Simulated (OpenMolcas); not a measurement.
**Ce³⁺: multiconfigurational calculation**

- system: Ce³⁺, among 7 point charges of −0.75 e at 2.57 Å, pentagonal bipyramid (D5h), axial distortion 1.01, whose field is part of the energies.
- method: state-averaged CASSCF, active space 1 electron in the shell 4f, basis ANO-RCC-VDZP, DKH2 scalar Hamiltonian, spin-orbit coupling by RASSI with atomic mean-field integrals (OpenMolcas)

## Log (extracts)
```
--- SEWARD ---
Basis set label: CE.ANO-RCC...7S6P4D2F1G.

      Electronic valence basis set:
      ------------------
      Associated Effective Charge  58.000000 au
      Associated Actual Charge     58.000000 au
      Nuclear Model: Point charge

      Shell  nPrim  nBasis  Cartesian Spherical Contaminant
         s      25       7        X
         p      22       6        X
         d      15       4                 X
         f      11       2                 X
         g       4       1                 X
                  Relativistic Douglas-Kroll-Hess integrals:
                    - DKH order of Hamiltonian: 2
                    - DKH order of Properties : 0
                  Atomic mean-field integrals
--- RASSCF ---
Wave function specifications:
      -----------------------------

      Number of closed shell electrons          54
      Number of electrons in active shells       1
      Max number of holes in RAS1 space          0
      Max nr of electrons in RAS3 space          0
      Number of inactive orbitals               27
      Number of active orbitals                  7
      Number of secondary orbitals              34
      Spin quantum number                      0.5
      State symmetry                             1
Orbital specifications:
      -----------------------

      Symmetry species                           1
                                                 a
      Frozen orbitals                            0
      Inactive orbitals                         27
      Active orbitals                            7
      RAS1 orbitals                              0
      RAS2 orbitals                              7
      RAS3 orbitals                              0
      Secondary orbitals                        34
      Deleted orbitals                           0
      Number of basis functions                 68
      Number of CSFs                             7
      Number of root(s) required                 7
      Iter CI   SX   CI       RASSCF       Energy    max ROT     max BLB   max BLB  Level Ln srch  Step   QN
          iter iter root      energy       change     param      element    value   shift minimum  type update
 Nr of preliminary CI iterations:   1
      Total energies have been shifted. Add                -8000.00 au
        1   1    6    0  -855.26178120    0.00E+00  -6.15E-02   25  37 1  9.57E-02*  0.56   0.00    SX    NO
        2   1    6    0  -855.28184994   -2.01E-02*  6.20E-03   25  37 1  2.46E-02*  0.64   0.00    SX    NO
        3   1    5    0  -855.28301481   -1.16E-03*  2.81E-03   25  37 1  1.12E-02*  0.63   0.00    SX    NO
        4   1    5    0  -855.28315777   -1.43E-04*  1.14E-03   25  37 1  4.48E-03*  0.64   0.00    SX    NO
        5   1    4    0  -855.28318106   -2.33E-05*  8.16E-04   25  37 1  1.90E-03*  0.64   1.72    LS   YES
        6   1    4    0  -855.28318602   -4.96E-06*  1.29E-04   21  50 1 -3.95E-04*  0.64   1.00    QN   YES
        7   1    4    0  -855.28318626   -2.46E-07*  6.55E-05   25  32 1 -1.67E-04*  0.64   1.51    LS   YES
        8   1    4    0  -855.28318630   -3.13E-08* -5.53E-05   20  49 1  1.23E-04*  0.64   1.00    QN   YES
        9   1    4    0  -855.28318632   -2.91E-08*  3.35E-05   27  31 1  4.91E-05   0.64   1.41    QN   YES
       10   1    3    0  -855.28318633   -6.29E-09  -6.15E-06   27  42 1 -1.36E-05   0.64   1.18    QN   YES
      Convergence after 10 iterations
       11   1    3    0  -855.28318633   -3.86E-10  -6.15E-06   27  42 1 -2.69E-06   0.64   1.18    QN   YES
      Natural orbitals and occupation numbers for root  1
      sym 1:  -0.000000   1.000000   0.000000  -0.000000  -0.000000  -0.000000   0.000000
      Natural orbitals and occupation numbers for root  2
      sym 1:  -0.000000   0.000000  -0.000000   0.000000   0.000000   1.000000  -0.000000
      Natural orbitals and occupation numbers for root  3
      sym 1:  -0.000000  -0.000000   1.000000  -0.000000  -0.000000   0.000000  -0.000000
::    RASSCF root number  1 Total energy:  -8855.28406643
::    RASSCF root number  2 Total energy:  -8855.28406643
::    RASSCF root number  3 Total energy:  -8855.28362873
::    RASSCF root number  4 Total energy:  -8855.28362873
::    RASSCF root number  5 Total energy:  -8855.28314195
::    RASSCF root number  6 Total energy:  -8855.28188603
::    RASSCF root number  7 Total energy:  -8855.28188603
--- RASSI ---
SPIN-FREE ENERGIES:
  (Shifted by EMIN (a.u.) =      -8855.2840664307)

 SF State       Relative EMIN(au)   Rel lowest level(eV)    D:o, cm**(-1)      L_eff

     1             0.0000000000        0.0000000000              0.0000         3.0
     2             0.0000000000        0.0000000000              0.0000         3.0
     3             0.0004377024        0.0119104893             96.0646         3.0
     4             0.0004377031        0.0119105075             96.0647         3.0
     5             0.0009244841        0.0251564943            202.9008         3.0
     6             0.0021804048        0.0593318366            478.5435         3.0
     7             0.0021804048        0.0593318366            478.5435         3.0
     Dipole printing threshold changed to   1.00000000E+00

++ Dipole transition strengths (spin-free states):
   -----------------------------------------------
     for osc. strength at least  1.00000000E+00

  ( Max oscillator strength is only    6.9510050447302867E-009 )
--
Eigenvalues of complex Hamiltonian:
   -----------------------------------
  (Shifted by EMIN (a.u.) =      -8855.2840664307)

 SO State       Relative EMIN(au)   Rel lowest level(eV)    D:o, cm**(-1)     J-value

     1            -0.0061816243        0.0000000000              0.0000         2.1
     2            -0.0061816243        0.0000000000              0.0000         2.1
     3            -0.0056790504        0.0136757342            110.3022         2.5
     4            -0.0056790504        0.0136757342            110.3022         2.5
     5            -0.0045249916        0.0450792726            363.5889         1.2
     6            -0.0045249916        0.0450792726            363.5889         1.2
     7             0.0050503113        0.3056365391           2465.1249         3.2
     8             0.0050503113        0.3056365391           2465.1249         3.2
     9             0.0051011109        0.3070188648           2476.2741         2.6
    10             0.0051011109        0.3070188648           2476.2741         2.6
    11             0.0054603793        0.3167950584           2555.1245         3.5
    12             0.0054603793        0.3167950584           2555.1245         3.5
    13             0.0069345639        0.3569096638           2878.6706         1.4
    14             0.0069345639        0.3569096638           2878.6706         1.4
Weights of the five most important spin-orbit-free states for each spin-orbit state.

 SO State  Total energy (au)           Spin-free states, spin, and weights
 -------------------------------------------------------------------------------------------------------
    1        -0.006182       1 0.5  0.3650    2 0.5  0.3650    3 0.5  0.1350    4 0.5  0.1350    5 0.5  0.0000
    2        -0.006182       1 0.5  0.3650    2 0.5  0.3650    3 0.5  0.1350    4 0.5  0.1350    5 0.5  0.0000
    3        -0.005679       5 0.5  0.4072    4 0.5  0.2964    3 0.5  0.2964    1 0.5  0.0000    6 0.5  0.0000
    4        -0.005679       5 0.5  0.4072    4 0.5  0.2964    3 0.5  0.2964    1 0.5  0.0000    6 0.5  0.0000
    5        -0.004525       7 0.5  0.3986    6 0.5  0.3986    2 0.5  0.1014    1 0.5  0.1014    5 0.5  0.0000
    6        -0.004525       7 0.5  0.3986    6 0.5  0.3986    2 0.5  0.1014    1 0.5  0.1014    5 0.5  0.0000
    7         0.005050       3 0.5  0.3650    4 0.5  0.3650    1 0.5  0.1350    2 0.5  0.1350    5 0.5  0.0000
    8         0.005050       3 0.5  0.3650    4 0.5  0.3650    1 0.5  0.1350    2 0.5  0.1350    5 0.5  0.0000
    9         0.005101       2 0.5  0.3986    1 0.5  0.3986    6 0.5  0.1014    7 0.5  0.1014    3 0.5  0.0000
   10         0.005101       2 0.5  0.3986    1 0.5  0.3986    6 0.5  0.1014    7 0.5  0.1014    3 0.5  0.0000
   11         0.005460       5 0.5  0.5928    4 0.5  0.2036    3 0.5  0.2036    2 0.5  0.0000    6 0.5  0.0000
   12         0.005460       5 0.5  0.5928    4 0.5  0.2036    3 0.5  0.2036    2 0.5  0.0000    6 0.5  0.0000
```

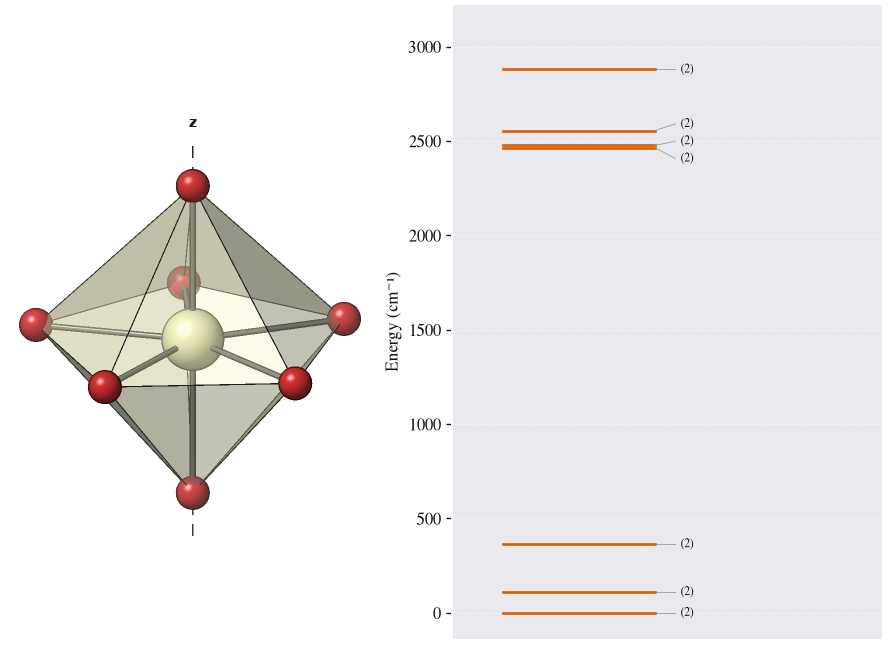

Ce³⁺ (4f) among 7 point charges of −0.75 e at 2.57 Å, arranged as: pentagonal bipyramid (D5h), axial distortion 1.01, with its levels. Labels give the representation in O, Td, D4 or D3 as the site allows (double group for half-integer spin) where it could be assigned and, in brackets, the degeneracy; spin-free states, where drawn, share the zero of the spin-orbit levels. The ground level is a Kramers doublet, 100 % from states of spin multiplicity 2, effective J = 2.50, with |mJ| = 3/2 the largest share (100 %). Its principal g values are 0.00, 0.00 and 2.54, easy-axis. The next level lies at 110 cm⁻¹. The lowest J multiplet spreads over 364 cm⁻¹.

## Input file
```
&GATEWAY
Coord
1

Ce 0.0 0.0 0.0
Basis=ANO-RCC-VDZP
Group=NoSym
NoMove
AngMom=0.0 0.0 0.0
AMFI
XField
7 Angstrom 0
2.570000 0.000000 0.000000 -0.750000
0.794174 2.444215 0.000000 -0.750000
-2.079174 1.510608 0.000000 -0.750000
-2.079174 -1.510608 0.000000 -0.750000
0.794174 -2.444215 0.000000 -0.750000
0.000000 0.000000 2.595700 -0.750000
0.000000 0.000000 -2.595700 -0.750000
&SEWARD
&RASSCF
FileOrb=start.orb
Symmetry=1
Spin=2
nActEl=1 0 0
Inactive=27
Ras2=7
CIRoot=7 7 1
SDav=7
CIMx=300
Iter=120 100
PrWF=0.3
OrbListing=Nothing
MaxOrb=0
>>> COPY $Project.JobIph JOB001
&RASSI
NrOfJobIphs=1 7
1 2 3 4 5 6 7
IphNames
JOB001
EJob
SpinOrbit
DIPRint=1.0
SOCoupling=1000.0
Subsets=2
Property=9
'ANGMOM' 1 'ANGMOM' 2 'ANGMOM' 3 'MLTPL  1' 1 'MLTPL  1' 2 'MLTPL  1' 3
'AMFI' 1 'AMFI' 2 'AMFI' 3
SOProperty=3
'ANGMOM' 1 'ANGMOM' 2 'ANGMOM' 3
```

The file start.orb holds starting orbitals from an earlier step. A driver script formed the levels outside the program, from RASSI's spin-orbit matrix and the active-space energies, averaged over the components of each term or state.

Run as:
```bash
OMP_NUM_THREADS=1 MOLCAS_MEM=2252 MOLCAS_PROJECT=a pymolcas a.inp > a.log  # once for each step of the input, in one work folder
```

## Results in brief

| quantity | value |
| --- | --- |
| outcome | converged |
| energy of the lowest spin-free term | −8855.28407 hartree |
| energy of the lowest spin-orbit level | −8855.29025 hartree |
| largest spread among components of a term | 0.0 cm⁻¹ |
| hardware | 1 CPU thread, shared host |
| wall time | 2.4 s |

## Remarks

Limits: point charges have no covalency.
